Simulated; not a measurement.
# Cu3SbS4: unfolded bands

Aim: the bands of Cu3SbS4 unfolded onto the small cell's zone, to see what the superstructure does to them. Spin–orbit coupling is left out of the bands unless a step names it.

Program: an electronic-structure code. Level of theory: DFT, LDA, plane-wave PAW, default files, scalar-relativistic. Results are calculated unless marked as measured.

### Step 1. The structure

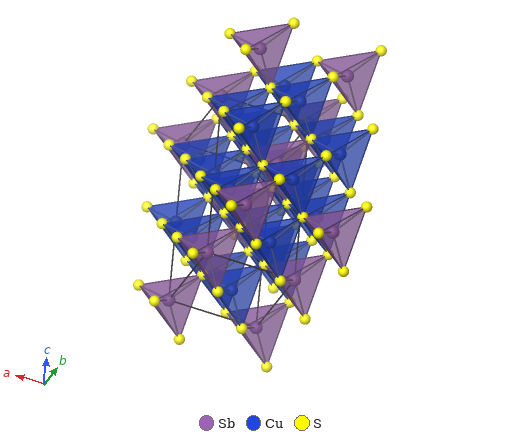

Start, viewed from a free direction; antimony purple, copper blue, sulfur yellow. 1×2×1 cells are drawn. This picture shows the conventional cell, with its axes. Some periodic images of atoms are drawn too.

As a file:

```cif
data_structure
_symmetry_space_group_name_H-M 'P 1'
_symmetry_Int_Tables_number 1
_cell_length_a 6.5950
_cell_length_b 6.5950
_cell_length_c 6.5950
_cell_angle_alpha 131.750
_cell_angle_beta 131.750
_cell_angle_gamma 70.624
_cell_volume 156.41
loop_
_atom_site_label
_atom_site_type_symbol
_atom_site_fract_x
_atom_site_fract_y
_atom_site_fract_z
_atom_site_occupancy
Sb1 Sb 0.00000 0.00000 0.00000 1
Cu2 Cu 0.50000 0.50000 0.00000 1
Cu3 Cu 0.75000 0.25000 0.50000 1
Cu4 Cu 0.25000 0.75000 0.50000 1
S5 S 0.87469 0.38315 0.00000 1
S6 S 0.12531 0.12531 0.50846 1
S7 S 0.38315 0.87469 0.00000 1
S8 S 0.61685 0.61685 0.49154 1
```

### Step 2. Effective bands

The supercell folds the bands of 4 small cells together. Projecting each state on the small cell's wave vectors undoes that and gives the initial-state part of what angle-resolved photoemission maps, without matrix elements.

Input file input.yaml:

```yaml
crystal:
  lattice:
    - [-2.69555, 2.69555, 5.38165]
    - [2.69555, -2.69555, 5.38165]
    - [2.69555, 2.69555, -5.38165]
  atoms:
    - { symbol: Sb, position: [0.0, 0.0, 0.0] }
    - { symbol: Cu, position: [0.5, 0.5, 0.0] }
    - { symbol: Cu, position: [0.75, 0.25, 0.5] }
    - { symbol: Cu, position: [0.25, 0.75, 0.5] }
    - { symbol: S, position: [0.87469, 0.38315, 0.0] }
    - { symbol: S, position: [0.12531, 0.12531, 0.50846] }
    - { symbol: S, position: [0.38315, 0.87469, 0.0] }
    - { symbol: S, position: [0.61685, 0.61685, 0.49154] }
kpoints:
  mp_grid: { grid: [6, 6, 6] }
  band_path:
    path:
      - [[0.0, 0.0, 0.0], [0.0, 0.0, 0.5], [0.25, 0.25, 0.25], [0.0, 0.5, 0.0], [0.0, 0.0, 0.0], [0.5, 0.5, -0.5], [0.31272, 0.68728, -0.31272]]
      - [[-0.31272, 0.31272, 0.31272], [0.0, 0.0, 0.0]]
      - [[0.0, 0.0, 0.5], [-0.125439, 0.125439, 0.5]]
      - [[0.5, 0.5, -0.125439], [0.5, 0.5, -0.5]]
    npoints: 5
scf:
  occupations: { method: fermi_dirac, width: 0.02 }
  n_extra_bands: 10
hamiltonian:
  xc: lda
  pseudopotentials: { kind: paw }
output:
  forces: true
  stress: true
  dos:
    projected: true
    de: 0.05
    e_range: [-30, 12]
    nscf_kmesh: { grid: [10, 10, 10] }
  fatbands: true
  eigenstates:
    kpoints:
      - [0.0, 0.0, 0.0]
      - [0.041691, -0.041691, 0.041691]
      - [0.083382, -0.083382, 0.083382]
      - [0.125073, -0.125073, 0.125073]
      - [0.166764, -0.166764, 0.166764]
      - [0.208455, -0.208455, 0.208455]
      # [... 46 more points ...]
      - [0.41691, -0.41691, -0.416326]
      - [0.458601, -0.458601, -0.458017]
    e_range: [-7.0, 6.0]
    unfold: { supercell_matrix: [[2, 0, -1], [0, 2, -1], [-1, -1, 2]] }
  write_density: true
  write_potential: true
  elf: true
  volumetric_format: npy
```

Launch:

```bash
dft run input.yaml --threads 2 --pin off --max-ram 6144MiB --backend cpu --events-out ev --progress --plain --runs-dir out
```

Numbers of over 12 decimals in the logs are rounded to 6 here.

What it wrote:

```text
scf.n_extra_bands = 10 over 48 filled bands (N_el = 96.0): the run solves 58 bands
Engine: dft, aarch64-unknown-linux-gnu
Pseudopotentials: kind: paw
Pseudopotential: Sb, paw, valence charge 15, recommended cutoff 420 eV (normal), Sb.paw
Pseudopotential: Cu, paw, valence charge 19, recommended cutoff 420 eV (normal), Cu.paw
Pseudopotential: S, paw, valence charge 6, recommended cutoff 420 eV (normal), S.paw
Functional definition: SPW92
  exchange = slater_x
  correlation = pw_c
Crystal: 8 atoms, lattice volume = 156.412 Å³
Basis set: ecut = 420 eV, 3001 PW (Γ)
Bands: 58, of which v1, the nominal top of the filled ones, is band 48 counted from 1 (47 counted from 0)
Symmetry: 8 space group operations
Space group: I-42m (ITA 121), of the structure as read, at distance tolerance 5.4e-5 Å
k-points: 30 of 216 (time reversal used)
Non-local potential: Sb, projectors of the file, l = 0: 2, l = 1: 2, l = 2: 2, l = 3: 2
Non-local potential: Cu, projectors of the file, l = 0: 3, l = 1: 2, l = 2: 3, l = 3: 1
Non-local potential: S, projectors of the file, l = 0: 2, l = 1: 2, l = 2: 2
PAW form: soft (Blöchl's): semilocal exchange-correlation on the pseudo side does not see the compensation charge
PAW frozen core: Sb, regenerated for the run's functional, and the local potential with it (the file was generated under x = pbe(κ = 0.804, μ = 0.219515), c = pbe(β = 0.066725))
PAW frozen core: Cu, regenerated for the run's functional, and the local potential with it (the file was generated under x = pbe(κ = 0.804, μ = 0.219515), c = pbe(β = 0.066725))
PAW frozen core: S, regenerated for the run's functional, and the local potential with it (the file was generated under x = pbe(κ = 0.804, μ = 0.219515), c = pbe(β = 0.066725))
PAW one-centre angular grid: Sb, 590 points (default); XC on 64 Gauss nodes
PAW one-centre angular grid: Cu, 590 points (default); XC on 64 Gauss nodes
PAW one-centre angular grid: S, 110 points (default); XC on 64 Gauss nodes
Initial density: superposition of atomic densities (neutral atoms: chi_scale 0, normalization atom), corrected by the library's trained network
Initial wavefunctions: pseudopotential atomic-orbital guess
Functional: x = slater, c = lda
SCF iter   1: F=—  HF=-29482.891111 eV  |F-HF|=—  |Δ(HF+E_count)|=         —  Δρ=1.21e-2  dr2=1.26e-1  ethr=1.77e-3  ⟨swp⟩=6.5  Hψ=7088  notcnv=0  defer=3
preconditioner: auto → Kerker (q_TF=auto, 2.515 Å⁻¹)  [metal: Δε(μ)=0.044 eV  Ē_g=8.374 eV  σ=0.020 eV  W_gap=0.46  n_scr=36 (ndim 8)  ℏωp=23.4 eV  f_vac=0.046  D(μ)=0.58/eV (n_scr^D=0)]
SCF iter   2: F=—  HF=-29482.882972 eV  |F-HF|=—  |Δ(HF+E_count)|=   8.14e-3  Δρ=8.98e-3  dr2=1.07e-1  ethr=1.31e-4  ⟨swp⟩=2.0  Hψ=3595  notcnv=0  defer=156
SCF iter   3: F=—  HF=-29482.861548 eV  |F-HF|=—  |Δ(HF+E_count)|=   2.14e-2  Δρ=3.96e-3  dr2=1.71e-2  ethr=1.11e-4  ⟨swp⟩=2.0  Hψ=2330  notcnv=0  defer=156
SCF iter   4: F=—  HF=-29482.856426 eV  |F-HF|=—  |Δ(HF+E_count)|=   5.12e-3  Δρ=8.33e-4  dr2=9.14e-4  ethr=1.78e-5  ⟨swp⟩=2.0  Hψ=2510  notcnv=0  defer=156
SCF iter   5: F=—  HF=-29482.856473 eV  |F-HF|=—  |Δ(HF+E_count)|=   4.73e-5  Δρ=1.03e-3  dr2=1.11e-3  ethr=9.52e-7  ⟨swp⟩=2.0  Hψ=2441  notcnv=0  defer=156
SCF iter   6: F=—  HF=-29482.856279 eV  |F-HF|=—  |Δ(HF+E_count)|=   1.95e-4  Δρ=2.30e-4  dr2=7.34e-5  ethr=9.52e-7  ⟨swp⟩=2.0  Hψ=2223  notcnv=0  defer=156
SCF iter   7: F=—  HF=-29482.856379 eV  |F-HF|=—  |Δ(HF+E_count)|=   1.00e-4  Δρ=5.58e-5  dr2=5.98e-6  ethr=7.64e-8  ⟨swp⟩=2.0  Hψ=2085  notcnv=0  defer=156
SCF iter   8: F=—  HF=-29482.856380 eV  |F-HF|=—  |Δ(HF+E_count)|=   6.73e-7  Δρ=2.39e-5  dr2=8.46e-7  ethr=6.23e-9  ⟨swp⟩=2.0  Hψ=2244  notcnv=0  defer=156
SCF iter   9: F=—  HF=-29482.856380 eV  |F-HF|=—  |Δ(HF+E_count)|=   1.94e-8  Δρ=9.52e-6  dr2=1.28e-7  ethr=8.81e-10  ⟨swp⟩=2.0  Hψ=2108  notcnv=0  defer=156
SCF iter  10: F=-29482.856380 eV  HF=-29482.856380 eV  |F-HF|=4.87e-8  |Δ(HF+E_count)|=   4.87e-9  Δρ=5.72e-6  dr2=4.46e-8  ethr=1.04e-10  ⟨swp⟩=13.5  Hψ=11865  notcnv=0
SCF 1 converged in 10 iterations: F = -29482.856380 eV  dr2 = 4.46e-8
  greatest PAW one-centre occupation: 1.000 electrons in one spin orbital (limit 2), on the Cu atom at site 1 (counted from 0), in its partial waves of l = 0
NSCF: frozen V_eff on 49 k-points
NSCF: frozen V_eff on 102 k-points
[...]
SCF converged after 10 iterations
Free energy (F): -29482.856380 eV
Harris-Foulkes:  -29482.856380 eV  (|F-HF|=4.87e-8)
Internal energy: -29482.855540 eV  (E = F + TS)
E sigma→0 (E₀):  -29482.855960 eV
Entropy (-TS):   -0.000840 eV (-0.105 meV/atom)
Fermi energy:    8.420194 eV
--- Per-component energies (eV) ---
  E_band       = -1690.117049
  E_kinetic    = 1537.863106
  E_local      = -19082.251149  (includes V_loc(G=0)·N_el)
  E_nonlocal   = 1688.866294
  E_hartree    = 8431.143923
  E_xc         = -786.556644
  E_vxc        = -790.357801  (∫ρ·V_xc dr)
  E_paw        = -11499.864697  (= ΣΔE_a)
  E_vpaw       = -1906.514842  (= ΣTr[D̂ρ^β])
  E_aug_tail   = 0.000599  (compensation charges beyond the density's cutoff)
  E_ewald      = -9774.577565
  E_core_change = 2.520594  (= ΣΔE_core)
  E_smearing   = -0.000840  (= −TS)
  E_closure    = 0.000000  (closes the sum)
  Σ components = -29482.856380   (vs F -29482.856380, Δ=0.00e0)
--- Forces (eV/Å), atoms counted from 1 ---
  atom   1  Sb    -0.00000000     0.00000000     0.00000000
  atom   2  Cu    -0.00000000    -0.00000000     0.00000000
  atom   3  Cu    -0.00000000     0.00000000     0.00000000
  atom   4  Cu    -0.00000000    -0.00000000     0.00000000
  atom   5  S      0.53984819    -0.53984819     0.52769174
  atom   6  S      0.53984819     0.53984819    -0.52769174
  atom   7  S     -0.53984819     0.53984819     0.52769174
  atom   8  S     -0.53984819    -0.53984819    -0.52769174
  max |Σ_I F_I| component: 1.11e-16 eV/Å
--- Stress (GPa, compression-positive) ---
       -4.066160      -0.000000       0.000000
       -0.000000      -4.066160       0.000000
        0.000000      -0.000000      -3.959567
  P = ⅓ Tr σ = -4.0306 GPa (-40.306 kbar)
--- Band table (eV; the first three rows and the last of 30) ---
  k-point 0: bands = [... 44 lower, 6.8844, 8.1844, 8.4176, 8.4380, 8.4380, 9.8862, 11.2849, 11.2849, ... 6 higher]
  k-point 1: bands = [... 44 lower, 7.1734, 7.4324, 8.0183, 8.3673, 8.9240, 10.4966, 11.1676, 11.2502, ... 6 higher]
  k-point 2: bands = [... 44 lower, 7.3343, 7.4129, 7.6803, 8.1559, 8.8886, 10.8356, 10.9939, 11.4678, ... 6 higher]
  k-point 29: bands = [... 44 lower, 7.1912, 7.1934, 7.4706, 7.4706, 9.3081, 9.9822, 10.0607, 10.0607, ... 6 higher]
```

The job ended after 1.7 min (2 threads of Arm Neoverse V2, shared host; peak memory 0.8 GiB).

This step gave:

| Property | Result |
| --- | --- |
| free energy | -29482.8564 eV |
| energy at zero smearing | -29482.8560 eV |
| smearing term TS | 8.40e-4 eV |
| Fermi energy | 8.420 eV |
| symmetry operations | 8 |
| pressure | -4.031 GPa |
| zero of energy | Fermi level |
| share of occupied states in no projected shell | 0.0114 of the occupied states in the window |
| DOS at the Fermi level | 0.149 states/eV/cell |

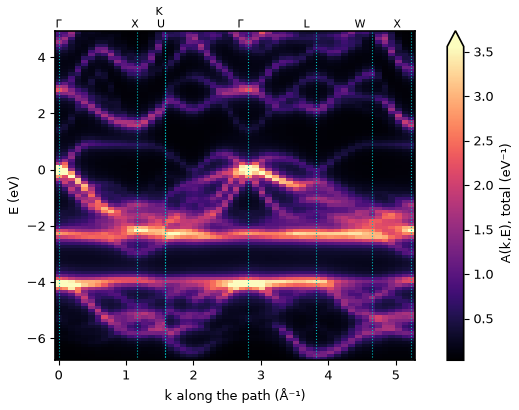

A(k,E), total over k along the path and E. Zero: Fermi level.

The electronic bands at the labelled points (eV, zero at the Fermi level; # counts the bands kept):

```csv
point,#24,#25,#26,#27,#28,#29,#30,#31
Γ,-1.56,-0.26,-0.02,0.00,0.00,1.45,2.84,2.84
X,-1.02,-0.69,-0.44,-0.42,-0.03,2.13,2.16,3.29
P,-0.82,-0.82,-0.70,-0.43,0.26,2.09,2.85,2.85
N,-1.30,-1.19,-0.99,-0.67,0.97,2.37,2.61,3.42
Γ,-1.56,-0.26,-0.02,0.00,0.00,1.45,2.84,2.84
M,-1.25,-1.25,-0.97,-0.97,0.87,1.54,1.62,1.62
S,-1.48,-1.39,-0.82,-0.51,0.90,1.87,2.47,3.16
jump to S0,-1.48,-1.39,-0.82,-0.51,0.90,1.87,2.47,3.16
Γ,-1.56,-0.26,-0.02,0.00,0.00,1.45,2.84,2.84
jump to X,-1.02,-0.69,-0.44,-0.42,-0.03,2.13,2.16,3.29
R,-1.01,-0.86,-0.63,-0.56,0.25,2.20,2.56,3.14
jump to G,-1.01,-0.86,-0.63,-0.56,0.25,2.20,2.56,3.14
M,-1.25,-1.25,-0.97,-0.97,0.87,1.54,1.62,1.62
```

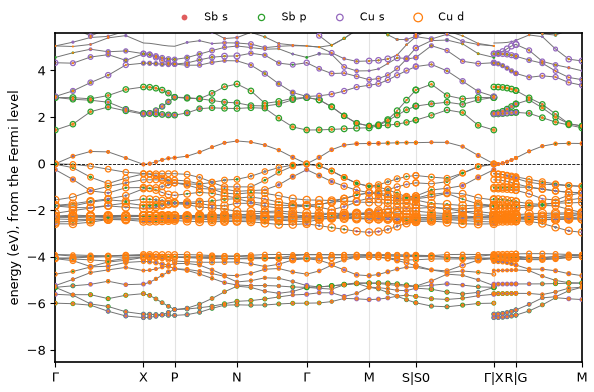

Electronic bands along the path; dots are coloured as in the legend, and their area grows with the weight.

Peaks of A(k,E) at the labelled points: for each region the eleven nearest the zero at most, each over 6 % of that point's highest, and the highest may be left out; weight and spread sum the levels within three half widths or 0.3 eV, so near peaks share levels. Peaks of the spectral function, the first 40 of 57 rows:

```csv
point,weight on,E (eV),A (1/eV),weight near the peak,rms spread of levels (eV)
Γ,total,-4.06,5.187,2.497,0.034
Γ,total,-2.28,2.824,1.436,0.074
Γ,total,-0.02,5.622,3.059,0.096
Γ,total,1.44,0.423,0.149,0
Γ,total,2.86,2.287,1.074,0.019
Γ,total,4.56,1.602,0.739,0.071
X,total,-5.82,1.19,0.491,0
X,total,-5.16,1.666,1.153,0.177
X,total,-3.94,2.382,1.128,0.036
X,total,-2.94,1.025,0.358,0
X,total,-2.14,3.934,2.022,0.085
X,total,-1.66,1.718,1.525,0.308
X,total,-1.26,1.701,1.319,0.215
X,total,0.88,0.594,0.23,0
X,total,1.62,1.926,0.9,0.02
X,total,3.6,1.165,0.744,0.186
U,total,-5.48,1.707,1.28,0.174
U,total,-4.02,1.692,1.016,0.123
U,total,-2.24,3.247,2.427,0.171
U,total,-1.78,1.748,2.044,0.287
U,total,-1.38,1.285,1.136,0.22
U,total,-0.18,0.195,0.048,0
U,total,0.72,0.398,0.163,0
U,total,2.16,1.332,0.782,0.094
U,total,3.74,0.315,0.123,0
U,total,4.78,0.905,0.508,0.131
K,total,-5.08,1.164,0.451,0
K,total,-4.52,1.124,0.599,0.142
K,total,-3.96,1.787,0.971,0.136
K,total,-2.3,3.357,2.8,0.229
K,total,-1.88,2.493,2.209,0.255
K,total,-1.02,0.868,0.535,0.2
K,total,-0.16,0.259,0.074,0
K,total,0.54,0.506,0.213,0
K,total,2.42,1.371,0.788,0.147
K,total,3.64,0.46,0.188,0
K,total,4.74,0.851,0.366,0.009
L,total,-4,3.357,1.839,0.084
L,total,-2.28,3.166,1.932,0.141
L,total,-1.52,0.956,0.811,0.335
```

The DOS has structure finer than the step of the table below, so its rows give means over 2 eV, whole bins alone (the curve runs from -16.7 to 4.62 eV). Peaks (eV: height): total -13.3: 13.9, -4.0: 35.7, -2.3: 50.3, -1.7: 17.5; Cu 3d -4.0: 14.5, -2.3: 48.3, -1.7: 13.7; S 3p -6.1: 4.68, -5.2: 5.93, -4.6: 6.97, -4.0: 20.5; Sb 5p -13.3: 1.31, -6.1: 1.45, -5.2: 0.972, 2.6: 3.85; Cu 4s -13.7: 1.16, -6.1: 0.700, -5.2: 1.09, 4.2: 1.37.

* holds the states left over by the projection beside any projected weight of its own. DOS against E, zero at the Fermi level; means over each step; 7 of 9 lines; values in states/eV/cell:

```csv
E (eV),total,Cu 3d,S 3p,Sb 5p,Cu 4s,Sb 5s,S 3s
-14,3.87,0.0762,0.0603,0.287,0.250,0.251,2.92
-12,0,0,0,0,0,0,0
-10,1.000,0.0277,0.288,9.4e-4,0.0302,0.385,0.261
-8,0,0,0,0,0,0,0
-6,4.01,0.316,2.56,0.632,0.402,0.00313,0.0716
-4,6.99,2.27,4.33,0.119,0.152,0.00396,0.0391
-2,12.7,10.8,1.22,0.165,0.0717,0.0683,0.174
0,3.30,1.30,1.55,0.0498,0.0378,0.213,0.0545
2,2.73,0.0880,0.661,1.20,0.135,0.00909,0.196
```

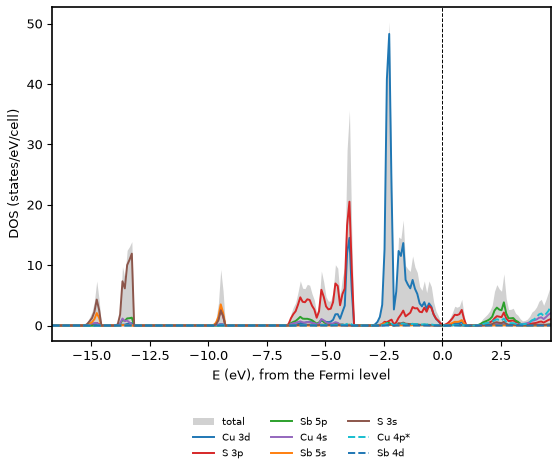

DOS, plotted against E.

Sums over each group's atoms; a table of it gives point samples, which can step over narrow peaks. Table of DOS of the group by E, zero at the Fermi level; 7 of 9 lines; values in states/eV:

```csv
E (eV),S5: S 3p,Cu3: Cu 3d,Cu2: Cu 3d,Sb1: Sb 5p,Sb1: Sb 5s,S5: S 3s,Cu3: Cu 4s
-16,0,0,0,0,0,0,0
-14,0.00106,0.00105,9.1e-4,0.0179,7.1e-4,0.130,0.0220
-12,0,0,0,0,0,0,0
-10,0.00448,6.4e-5,6.7e-5,0,0.00659,0.00224,8.5e-4
-8,0,0,0,0,0,0,0
-6,4.28,0.306,0.119,1.27,0.00308,0.112,0.444
-4,16.8,8.15,3.83,0.118,0.00730,0.0137,0.0376
-2,0.511,3.35,1.77,0.0691,0.0119,0.127,0.0414
0,0.198,0.0966,0.0456,0.00463,0.0185,0.00446,5.6e-4
2,0.532,0.0674,0.0302,1.07,0.00511,0.173,0.0444
4,0.454,0.0208,0.0116,0.0660,0.0149,0.142,0.711
```

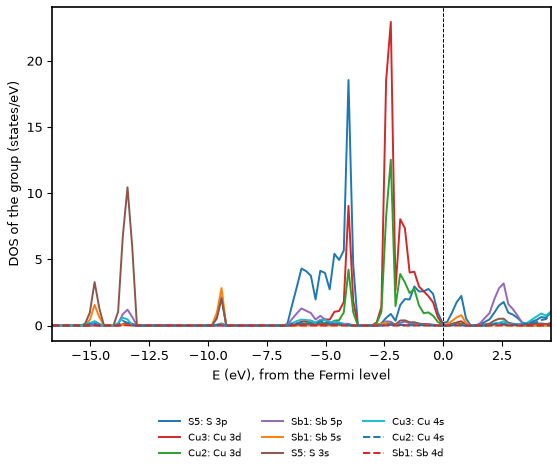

DOS of the group, plotted against E.

Simulated valence spectra by photon energy, shown to 13 eV, since a deeper line would dwarf them at some energies; the 100 % can be that line's tail at the edge; this run's widths, added to any smearing of the DOS itself: Gaussian 0.2 eV, Lorentzian 0.05 eV plus 0.08 an eV of depth. Table of intensity by binding energy, zero at the Fermi level; values in % of the maximum within 13 eV:

```csv
binding energy (eV),21.2 eV,40.8 eV,1253.6 eV,1486.7 eV,9251.7 eV
-1,0.893,0.518,0.598,0.622,1.14
0,5.30,2.40,2.75,2.82,3.45
1,40.9,22.7,25.3,25.9,30.3
2,46.7,52.1,53.1,53.4,43.2
3,10.9,7.81,8.37,8.51,9.99
4,96.9,27.7,33.8,34.7,30.9
5,43.3,6.96,11.4,12.6,40.9
6,37.9,4.58,9.00,10.4,48.2
7,5.73,0.908,1.73,2.00,10.4
8,2.04,0.512,1.12,1.34,10.4
9,2.95,0.988,3.07,3.89,43.5
10,2.46,0.918,2.94,3.74,41.8
11,0.701,0.539,1.51,1.90,16.3
12,-,0.980,2.78,3.53,27.2
```

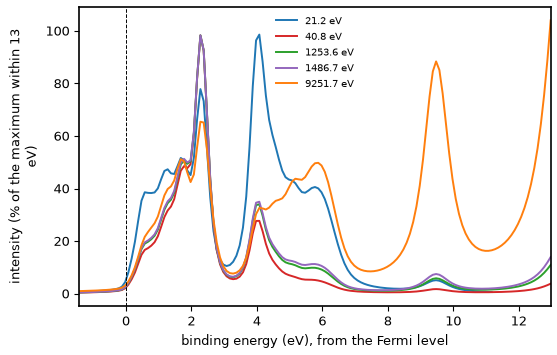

Intensity, plotted against binding energy.

Maxima picked by a test of local sharpness, so broad peaks and shoulders can be missing; peaks within 0.45 eV of a curve's cut are left out. Valence peaks, by row:

```csv
photon energy (eV),binding energy (eV),height (% of the maximum within 13 eV),main shell,its share (%)
21.2,9.45,5.117,S 3p,93.11
21.2,5.75,40.58,S 3p,78.34
21.2,4.05,100,S 3p,82.53
21.2,2.3,79,Cu 3d,86.72
21.2,1.7,51.99,Cu 3d,60.89
21.2,1.25,47.55,S 3p,54.02
21.2,0.6,38.74,S 3p,70.21
40.8,13.45,5.834,S 3s,87.57
40.8,4,28.33,Cu 3d,82.25
40.8,2.3,100,Cu 3d,99
40.8,1.75,48.55,Cu 3d,96.16
1254,13.45,16.93,S 3s,89.09
1254,9.5,5.845,S 3s,43.77
1254,4.05,34.65,Cu 3d,65.58
1254,2.3,100,Cu 3d,96.96
1254,1.75,50.78,Cu 3d,90.05
1487,13.45,21.6,S 3s,89.16
1487,9.5,7.469,S 3s,43.74
1487,5.75,11.29,S 3p,39.95
1487,4.05,35.62,Cu 3d,63.32
1487,2.3,100,Cu 3d,96.25
1487,1.75,51.45,Cu 3d,88.22
9252,13.5,162.1,S 3s,85.47
9252,9.5,88.42,Sb 5s,70.1
9252,5.85,49.88,Sb 5p,50.4
9252,5.2,43.79,Sb 5p,38.61
9252,4.1,32.77,S 3p,34.32
9252,2.3,66.82,Cu 3d,54.93
9252,1.7,51.6,S 3s,33.7
```

[end of part 1 of 2]

[Logs are printed without paths, hosts, clocks, repeated set-up lines and the standing remarks that a program may print on its own settings, such as how far it seeks lower states.]

[Hosts, paths, dates, database ids (printed as entryN), source tags and the programs' standing remarks are cut or masked in the printed files.]

[Maps of the electrostatic potential energy from the program leave out the sawtooth potential of an applied field or a dipole correction, so their vacuum need not be flat; work functions include it.]
